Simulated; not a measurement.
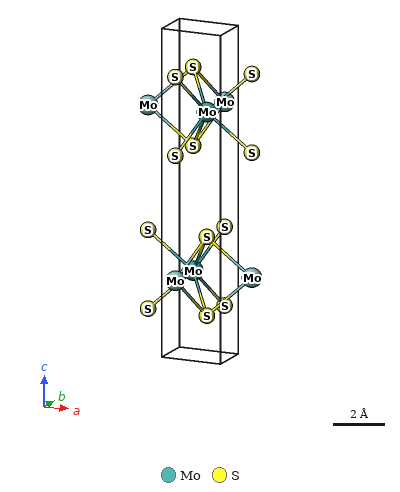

The input geometry (ball-and-stick view of the cell of the calculation, seen slightly off an axis; neighbours outside the cell are drawn fainter). Near neighbours in the crystal (not all of them lie inside the picture): Mo has 6 S at 2.40 Å; S has 3 Mo at 2.40 Å.

# Single-point calculation of MoS₂

The run: single-point calculation of MoS₂ (P6₃/mmc, 6 atoms in the cell). Method and program: DFT, r2SCAN, PAW with the program's default frozen-core files, scalar-relativistic; levels at fixed fractional wave vectors of a strained or displaced cell, no spin polarisation.

The structure derives from an entry of the Crystallography Open Database. It belongs to a series of runs on one base structure; here: film at in-plane strain -0.01.

### Input
```yaml
crystal:
  lattice:
    - [3.15258871158, 0.0, 0.0]
    - [-1.57629435579, 2.73022191191, 0.0]
    - [0.0, 0.0, 13.04314549668]
  atoms:
    - { symbol: Mo, position: [0.333333333333, 0.666666666667, 0.25] }
    - { symbol: Mo, position: [0.666666666667, 0.333333333333, 0.75] }
    - { symbol: S, position: [0.333333333333, 0.666666666667, 0.630154593198] }
    - { symbol: S, position: [0.666666666667, 0.333333333333, 0.130154593198] }
    - { symbol: S, position: [0.333333333333, 0.666666666667, 0.869845406802] }
    - { symbol: S, position: [0.666666666667, 0.333333333333, 0.369845406802] }
kpoints:
  mp_grid: { grid: [6, 6, 2] }
scf:
  occupations: { method: fixed }
  convergence: { dr2_threshold: 1.0e-10 }
hamiltonian:
  xc: r2scan
  pseudopotentials: { kind: paw }
output:
  forces: true
  stress: true
  eigenstates:
    kpoints:
      - [0.0, 0.0, 0.0]
      - [-0.666666667, 0.333333333, 0.0]
      - [-0.35065268, 0.175326323, -3.0e-09]
      - [-0.175326357, -0.175326323, -3.0e-09]
      - [-0.175326357, 0.35065268, -3.0e-09]
      - [0.0, 0.0, -0.5]
      - [-0.5, 0.0, 0.0]
      - [-0.5, 0.5, 0.0]
      - [0.0, -0.5, 0.0]
      - [-0.5, 0.0, -0.5]
      - [-0.5, 0.5, -0.5]
      - [0.0, -0.5, -0.5]
  eigenvalues: true
```

Run on 1 thread of Arm Neoverse V1, 24 GiB of memory available, shared host.

Launch command:
```bash
dft run input.yaml --threads 1 --pin off --max-ram 3072MiB --backend cpu --events-out ev --progress --plain --runs-dir out
```

### The program's output
```
Engine: dft, aarch64-unknown-linux-gnu
Pseudopotentials: kind: paw
Pseudopotential: Mo, paw, valence charge 14, recommended cutoff 500 eV (meta_gga), Mo.paw
Pseudopotential: S, paw, valence charge 6, recommended cutoff 500 eV (meta_gga), S.paw
Functional definition: r2SCAN
  parameter k0 = 0.174
  parameter k1 = 0.065
  parameter a1 = 4.9479
  exchange = r2scan_x(k0 = k0, k1 = k1, a1 = a1)
  correlation = r2scan_c
Crystal: 6 atoms, lattice volume = 112.266 Å³
Basis set: ecut = 500 eV, 2855 PW (Γ), exchange–correlation on 96×96×384 points (64 copies of the dense FFT grid, shifted against one another)
Bands: 32, of which v1, the nominal top of the filled ones, is band 26 counted from 1 (25 counted from 0)
Symmetry: 24 space group operations
Space group: P63/mmc (ITA 194), of the structure as read, at distance tolerance 4.8e-5 Å
k-points: 14 of 72
Non-local potential: Mo, projectors of the file, l = 0: 3, l = 1: 2, l = 2: 2, l = 3: 1
Non-local potential: S, projectors of the file, l = 0: 2, l = 1: 2, l = 2: 2
PAW form: soft (Blöchl's): semilocal exchange-correlation on the pseudo side does not see the compensation charge
PAW frozen core: Mo, regenerated for the run's functional (the file was generated under x = pbe(κ = 0.804, μ = 0.2195149727645171), c = pbe(β = 0.06672455060314922))
PAW frozen core: S, regenerated for the run's functional (the file was generated under x = pbe(κ = 0.804, μ = 0.2195149727645171), c = pbe(β = 0.06672455060314922))
PAW one-centre angular grid: Mo, 590 points (default); XC on 160 Gauss nodes
PAW one-centre angular grid: S, 302 points (default); XC on 160 Gauss nodes
Initial density: superposition of atomic densities (neutral atoms: chi_scale 0, normalization atom), corrected by the library's trained network
Initial wavefunctions: pseudopotential atomic-orbital guess
Functional: x = r2scan, c = r2scan; τ floored in thin density (d = 2e-4 eV/Å³)
SCF iter   1: F=—  HF=-13564.209085 eV  |F-HF|=—  |Δ(HF+E_count)|=         —  Δρ=9.69e-3  dr2=1.11e-1  dr2_τ=1.04e-1  ethr=1.77e-3  ⟨swp⟩=5.9  Hψ=1897  notcnv=0  defer=38
preconditioner: auto → Resta (q_TF=auto, 2.400 Å⁻¹)  ε∞=7.4  [insulator: Δε(μ)=1.280 eV  Ē_g=8.285 eV  n_scr=26 (ndim 8)  ℏωp=21.0 eV  f_vac=0.046  ε∞_Penn≈7.4]
SCF iter   2: F=—  HF=-13564.295288 eV  |F-HF|=—  |Δ(HF+E_count)|=   8.62e-2  Δρ=4.97e-3  dr2=1.01e-2  dr2_τ=3.88e-3  ethr=2.14e-4  ⟨swp⟩=2.4  Hψ=803  notcnv=0  defer=51
SCF iter   3: F=—  HF=-13564.300165 eV  |F-HF|=—  |Δ(HF+E_count)|=   4.88e-3  Δρ=2.80e-3  dr2=3.93e-3  dr2_τ=2.94e-4  ethr=1.95e-5  ⟨swp⟩=2.1  Hψ=628  notcnv=0  defer=54
SCF iter   4: F=—  HF=-13564.303153 eV  |F-HF|=—  |Δ(HF+E_count)|=   2.99e-3  Δρ=2.41e-4  dr2=7.90e-5  dr2_τ=7.98e-6  ethr=7.56e-6  ⟨swp⟩=3.3  Hψ=827  notcnv=0  defer=54
SCF iter   5: F=—  HF=-13564.303171 eV  |F-HF|=—  |Δ(HF+E_count)|=   1.83e-5  Δρ=7.80e-5  dr2=1.97e-5  dr2_τ=9.57e-7  ethr=1.52e-7  ⟨swp⟩=2.9  Hψ=848  notcnv=0  defer=52
SCF iter   6: F=—  HF=-13564.303159 eV  |F-HF|=—  |Δ(HF+E_count)|=   1.17e-5  Δρ=1.85e-5  dr2=7.21e-7  dr2_τ=3.87e-8  ethr=3.78e-8  ⟨swp⟩=2.0  Hψ=602  notcnv=0  defer=22
SCF iter   7: F=—  HF=-13564.303171 eV  |F-HF|=—  |Δ(HF+E_count)|=   1.14e-5  Δρ=4.52e-6  dr2=2.34e-8  dr2_τ=7.09e-10  ethr=1.39e-9  ⟨swp⟩=2.0  Hψ=666  notcnv=0  defer=21
SCF iter   8: F=—  HF=-13564.303171 eV  |F-HF|=—  |Δ(HF+E_count)|=   2.23e-8  Δρ=1.17e-6  dr2=1.83e-9  dr2_τ=9.17e-11  ethr=4.50e-11  ⟨swp⟩=2.0  Hψ=679  notcnv=0  defer=21
SCF iter   9: F=-13564.303171 eV  HF=-13564.303171 eV  |F-HF|=9.09e-12  |Δ(HF+E_count)|=   1.75e-9  Δρ=1.45e-7  dr2=3.19e-11  dr2_τ=2.51e-12  ethr=1.00e-12  ⟨swp⟩=9.4  Hψ=2529  notcnv=0
SCF 1 converged in 9 iterations: F = -13564.303171 eV  dr2 = 3.19e-11
  greatest PAW one-centre occupation: 0.996 electrons in one spin orbital (limit 2), on the Mo atom at site 1 (counted from 0), in its partial waves of l = 0
```

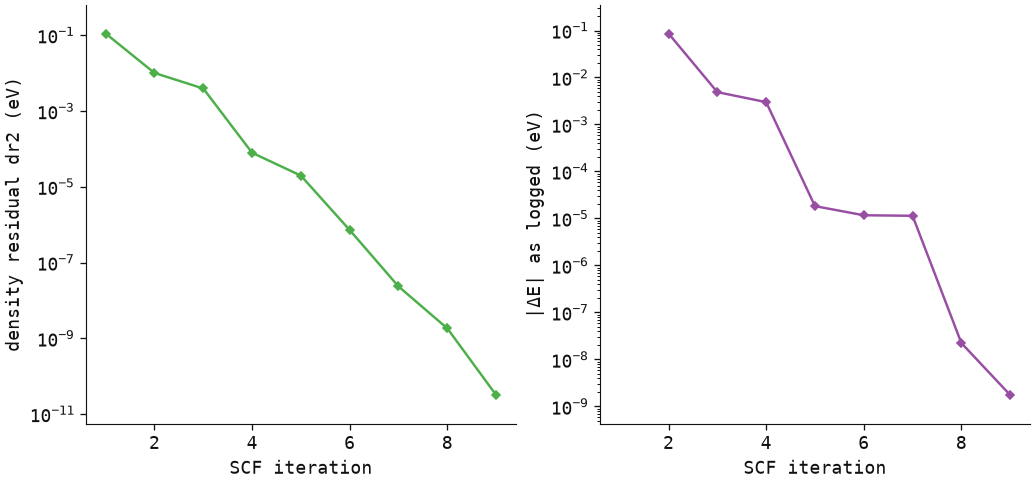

Convergence of the self-consistent field: density residual dr2 and size of the energy change against the SCF iteration. The residual falls at every step.

```
NSCF: frozen V_eff on 12 k-points
SCF converged after 9 iterations
Free energy (F): -13564.303171 eV
Harris-Foulkes:  -13564.303171 eV  (|F-HF|=9.09e-12)
Internal energy: -13564.303171 eV  (E = F + TS)
E sigma→0 (E₀):  -13564.303171 eV
Fermi energy:    9.809058 eV
--- Per-component energies (eV) ---
  E_band       = -390.515917
  E_kinetic    = 1310.626696
  E_local      = -4438.599912  (includes V_loc(G=0)·N_el)
  E_nonlocal   = 396.942780
  E_hartree    = 1744.963222
  E_xc         = -725.618277
  E_vxc        = -892.641507  (∫ρ·V_xc dr)
  E_paw        = -8871.738864  (= ΣΔE_a)
  E_vpaw       = -308.379949  (= ΣTr[D̂ρ^β])
  E_aug_tail   = 0.000021  (compensation charges beyond the density's cutoff)
  E_vtau       = 51.609175  (kinetic-family band-sum trace: ∫τ·v_τ [+ j·A + Jᵃ·Aᵃ] dr)
  E_ewald      = -2979.997363
  E_core_change = -0.881474  (= ΣΔE_core)
  E_smearing   = -0.000000  (= −TS)
  E_closure    = -0.000000  (closes the sum)
  Σ components = -13564.303171   (vs F -13564.303171, Δ=0.00e0)
--- Forces (eV/Å), atoms counted from 1 ---
  atom   1  Mo    -0.00000000    -0.00000000     0.00000000
  atom   2  Mo    -0.00000000     0.00000000     0.00000000
  atom   3  S     -0.00000000     0.00000000     0.00025513
  atom   4  S      0.00000000    -0.00000000     0.00025513
  atom   5  S      0.00000000     0.00000000    -0.00025513
  atom   6  S     -0.00000000    -0.00000000    -0.00025513
  max |Σ_I F_I| component: 1.39e-17 eV/Å
--- Stress (GPa, compression-positive) ---
        2.795159      -0.000000       0.000000
        0.000000       2.795159       0.000000
        0.000000       0.000000      -0.007219
  P = ⅓ Tr σ = 1.8610 GPa (18.610 kbar)
--- Band table (eV; the first three rows and the last of 14) ---
  k-point 0: bands = ["-53.4630", "-53.4630", "-26.8819", "-26.8819", "-26.6311", "-26.6311", "-26.6311", "-26.6311", "-5.6094", "-5.4776", "-4.2670", "-4.0421", "3.0591", "3.7129", "6.5896", "6.5896", "6.5952", "6.5952", "6.6205", "7.7493", "7.7493", "7.7688", "7.7688", "8.2494", "8.8858", "9.8091", "12.3476", "12.3476", "12.3610", "12.3610", "12.5455", "12.5455"]
  k-point 1: bands = ["-53.4630", "-53.4630", "-26.8819", "-26.8819", "-26.6311", "-26.6311", "-26.6311", "-26.6311", "-5.5482", "-5.5482", "-4.1506", "-4.1506", "3.3510", "3.3510", "6.5924", "6.5924", "6.5924", "6.5924", "7.3002", "7.3002", "7.7591", "7.7591", "7.7591", "7.7591", "9.5183", "9.5183", "12.3524", "12.3524", "12.3524", "12.3524", "12.5872", "12.5872"]
  k-point 2: bands = ["-53.4514", "-53.4514", "-26.8592", "-26.8592", "-26.7428", "-26.7428", "-26.6564", "-26.6564", "-5.1801", "-5.0523", "-4.0807", "-3.8834", "3.5107", "4.1374", "5.7875", "5.8238", "5.8493", "6.4553", "7.0174", "7.0331", "7.1589", "7.1854", "7.8909", "8.5710", "8.8065", "9.2024", "11.6603", "12.1190", "12.1264", "12.1322", "12.2262", "12.3547"]
  k-point 13: bands = ["-53.4105", "-53.4105", "-26.9593", "-26.9593", "-26.9095", "-26.9095", "-26.7790", "-26.7790", "-3.2136", "-3.2136", "-3.1879", "-3.1879", "3.5976", "3.5976", "4.4487", "4.4487", "5.0426", "5.0426", "5.5316", "5.5316", "6.3170", "6.3170", "6.9787", "6.9787", "9.3166", "9.3166", "11.2068", "11.2068", "12.5409", "12.5409", "13.1539", "13.1539"]
```

### Summary

- outcome: converged
- space group (tolerance 0.01 Å): P6₃/mmc (194)
- electrons treated: 52
- free energy: −13564.3032 eV
- Fermi energy: 9.809 eV
- gap on the k-point mesh: 1.31 eV
- pressure: 1.86 GPa
- largest force (length of the vector): under 0.001 eV/Å
- wall time: 12 s
- peak memory: 0.59 GiB
